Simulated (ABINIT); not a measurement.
# K2Se (Fm-3m): Bethe-Salpeter spectra with ABINIT, part 3 of 3

Aim: the absorption spectrum of K2Se (Fm-3m) with electron-hole interaction, and what each part of the kernel does.

ABINIT 10.8.3; LDA and many-body steps on it, plane waves. Known limits of the many-body steps: not at the basis limit; exchange with frozen shells missing; no spin-orbit coupling; coarse k mesh; bindings not settled in the k mesh.

So far. Step 11 (Empty states on the mesh, 4×4×4 mesh, 32 bands): On this mesh the gap is 2.005 eV.

**13. Window without empty bands**

Level of this step: Bethe-Salpeter equation on LDA with a scissors shift, plane waves, norm-conserving pseudopotentials (ABINIT).

The input, run.abi:

```
acell 3*1.0 Angstrom
rprim 
  -0.000000000000 3.838000000000 3.838000000000
  3.838000000000 -0.000000000000 3.838000000000
  3.838000000000 3.838000000000 -0.000000000000
ntypat 2
znucl 19 34
natom 3
typat 1 1 2
xred 
  0.250000000000 0.250000000000 0.250000000000
  0.750000000000 0.750000000000 0.750000000000
  0.000000000000 0.000000000000 0.000000000000
pp_dirpath "pseudos"
pseudos "K.upf, Se.upf"
ecut 39
ngkpt 2 2 2
nshiftk 1
shiftk 0 0 0
kptopt 1
chksymbreak 0
istwfk *1
occopt 1
irdwfk 1
optdriver 99
bs_calctype 1
mbpt_sciss 1.674 eV
bs_loband 15
nband 17
bs_exchange_term 1
bs_coulomb_term 11
bs_coupling 0
bs_algorithm 1
bs_freq_mesh 0 7 0.05 eV
zcut 0.15 eV
ecuteps 3.6
ecutwfn 19.5
inclvkb 2
irdscr 1
indata_prefix "in"
outdata_prefix "out"
tmpdata_prefix "tmp"
```

Run with:

```console
OMP_NUM_THREADS=1 mpirun -n 4 abinit run.abi > log
```

Numbers of over 12 decimals in the logs are rounded to 6 here.

The log of the run:

```text
.Version 10.8.3 of ABINIT. v10.8.2 released Aug 2026.

 Symmetries : space group Fm -3 m (#225); Bravais cF (face-center cubic)
================================================================================
 Values of the parameters that define the memory need of the present run
     intxc =       0    ionmov =       0      iscf =       7    lmnmax =       6
     lnmax =       6     mgfft =      45  mpssoang =       3    mqgrid =    3001
     natom =       3  nloc_mem =       1    nspden =       1   nspinor =       1
    nsppol =       1      nsym =      48    n1xccc =    2501    ntypat =       2
    occopt =       1   xclevel =       1
-    mband =          17        mffmem =           1         mkmem =           1
       mpw =        3142          nfft =       91125          nkpt =           3
================================================================================
  Rough estimation (10% accuracy) of disk space for files :
================================================================================

--------------------------------------------------------------------------------
------------- Echo of variables that govern the present computation ------------
--------------------------------------------------------------------------------
 -outvars: echo values of preprocessed input variables --------
            acell      1.8897261259E+00  1.8897261259E+00  1.8897261259E+00 Bohr

     bs_algorithm           1
     bs_freq_mesh      0.00000000E+00  2.57245255E-01  1.83746611E-03 Hartree
        bs_loband          15
      chksymbreak           0
             ecut      1.95000000E+01 Hartree
          ecuteps      3.60000000E+00 Hartree
          ecutwfn      1.95000000E+01 Hartree
-          fftalg         312
           irdscr           1
[...]
- 19.00000   9.00000  180309                  znucl, zion, pspdat
12 -1012 2 -1 2170                            pspcod,pspxc,lmax,lloc,mmax
     nproj     2     2     2
  pspatm : epsatm=    8.21740868
         --- l  ekb(1:nproj) -->
[...]
pspatm: atomic psp has been read  and splines computed

- Se Generated using ONCVPSP code by D. R. Hamann
- 34.00000  16.00000  180309                  znucl, zion, pspdat
12 -1012 2 -1 1198                            pspcod,pspxc,lmax,lloc,mmax
     nproj     2     2     2
  pspatm : epsatm=   28.37707470
         --- l  ekb(1:nproj) -->
[...]
1    6.949173    1.327817
             2   -9.354314   -4.214768
 pspatm: atomic psp has been read  and splines computed

   1.52360433E+03                                ecore*ucvol(ha*bohr**3)
--------------------------------------------------------------------------------

 ==== K-mesh for the wavefunctions ====
 Number of points in the irreducible wedge :     3
 Reduced coordinates and weights :

     1)     0.00000000E+00  0.00000000E+00  0.00000000E+00       0.12500
     2)     5.00000000E-01  0.00000000E+00  0.00000000E+00       0.50000
     3)     5.00000000E-01  5.00000000E-01  0.00000000E+00       0.37500

 Together with 48 symmetry operations and time-reversal symmetry
 yields     8 points in the full Brillouin Zone.

 ==== Q-mesh for the screening function ====
 Number of points in the irreducible wedge :     3
 Reduced coordinates and weights :

     1)     0.00000000E+00  0.00000000E+00  0.00000000E+00       0.12500
     2)     5.00000000E-01  0.00000000E+00  0.00000000E+00       0.50000
     3)     5.00000000E-01  5.00000000E-01  0.00000000E+00       0.37500

 Together with 48 symmetry operations and time-reversal symmetry
 yields     8 points in the full Brillouin Zone.

--- !ERROR
message: |
    BSp%nbnds cannot be smaller than homo
    while BSp%nbnds = 17 and Dtset%nelect =    34.00

--- !ERROR
message: |
    BSp%nbnds cannot be smaller than homo
    while BSp%nbnds = 17 and Dtset%nelect =    34.00

--- from the log ---
BSp%nbnds cannot be smaller than homo
    while BSp%nbnds = 17 and Dtset%nelect =    34.00
```

The run stopped with an error.

The program's words: BSp%nbnds cannot be smaller than homo while BSp%nbnds = 17 and Dtset%nelect =    34.00

The fault put into this input: window without empty bands.

**14. The runs together**

```csv
run,mesh,transitions,broadening (eV),direct gap (eV),lowest state (eV),binding (eV),mesh cell's term (eV),tallest peak (eV),height
excitons,2×2×2,96,0.15,3.712,2.959,0.753,0.892,3.00,15.3
triplet (no exchange term),2×2×2,48,0.15,3.712,2.877,0.835,0.892,-,-
beyond Tamm-Dancoff,2×2×2,48,0.15,3.712,2.960,0.752,0.892,2.95,15.8
model screening,2×2×2,96,0.15,3.712,-,-,0.892,3.00,14.3
"denser, shifted k mesh (4×4×4)",4×4×4,1152,0.15,3.816,-,-,0.446,6.00,4.84
"denser, shifted k mesh (4×4×4)",4×4×4,1152,0.15,3.816,-,-,0.446,6.00,4.84
```

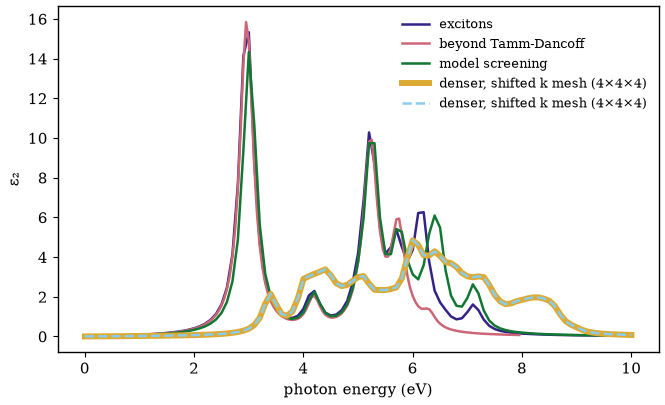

The spectra of the runs.

**15. What came out**

| Quantity | Value |
| --- | --- |
| excitons | lowest state 2.959 eV (not settled in the k mesh) |
| triplet (no exchange term) | lowest state 2.877 eV (not settled in the k mesh) |
| beyond Tamm-Dancoff | lowest state 2.960 eV (not settled in the k mesh) |
| model screening | tallest peak 3.0 eV |
| denser, shifted k mesh (4×4×4) | tallest peak 6.0 eV |
| denser, shifted k mesh (4×4×4) | tallest peak 6.0 eV |

**Reading.** On the 2×2×2 mesh the lowest exciton lies at 2.959 eV, 0.753 eV below the direct gap; one cell of the mesh carries a screened Coulomb term of 0.89 eV, so this binding is not shown settled. Triplet (no exchange term), against «excitons (2×2×2)»: the lowest state moves by −0.082 eV (keys changed: nband, bs_exchange_term and bs_freq_mesh). Triplets are dark. Beyond Tamm-Dancoff, against «excitons (2×2×2)»: the lowest state stays within 0.01 eV (keys changed: nband, bs_coupling and bs_freq_mesh). Model screening, against «excitons (2×2×2)»: the tallest peak stays (keys changed: bs_coulomb_term, bs_algorithm, irdscr, mdf_epsinf, irdden, bs_haydock_niter and bs_haydock_tol). Denser, shifted k mesh (4×4×4), against «model screening (2×2×2)»: the tallest peak goes from 3.00 eV to 6.00 eV (keys changed: ngkpt, shiftk, kptopt, nband, ecuteps and the band window). Denser, shifted k mesh (4×4×4), against «denser, shifted k mesh (4×4×4)»: the tallest peak stays. For «beyond Tamm-Dancoff» the program prints the energy to 0.01 eV alone, so further digits and smaller shifts mean nothing. A rigid shift treats all transitions alike. In the G0W0 table the openings from the upper filled bands to the empty bands at the same k run from +1.61 to +2.59 eV (median +2.37), where the shift is +1.67 eV, so peaks stand off by such differences. Lines within a few meV of each other can be one level split by numerical noise, or distinct levels. Screening is static and electronic alone, and only transitions inside the band window count. The 2×2×2 mesh is coarse for this cell, which bears on the long-range parts of exchange and screening. The norm-conserving file of at least one element keeps a d shell over frozen s and p shells of the same row. Exchange with those shells is missing from the self-energy, an error of 0.3 to 0.9 eV in cases checked, whose sign depends on which edge lies on those atoms. The many-body steps are scalar-relativistic: spin-orbit coupling is not in them.

[Paths, hosts, dates, memory and timing lines, banners, echoed tables and standing remarks are left out of the program output.]

[Logs are printed without paths, hosts, clocks, repeated set-up lines and the standing remarks that a program may print on its own settings, such as how far it seeks lower states.]

[Runs of the session that timed out or met a known fault of the program may be left out.]

[Hosts, paths, dates, database ids (printed as entryN), source tags and the programs' standing remarks are cut or masked in the printed files.]

[G0W0 gaps are taken among the corrected bands and points alone; a level outside them can change the order at an edge.]

[Where the unnamed code stands beside ABINIT at settings called matched, ABINIT's density can come from a denser mesh and the files from another edition; pairs whose starting gaps differed by over 0.03 eV were left out, so agreement reads better than it is.]
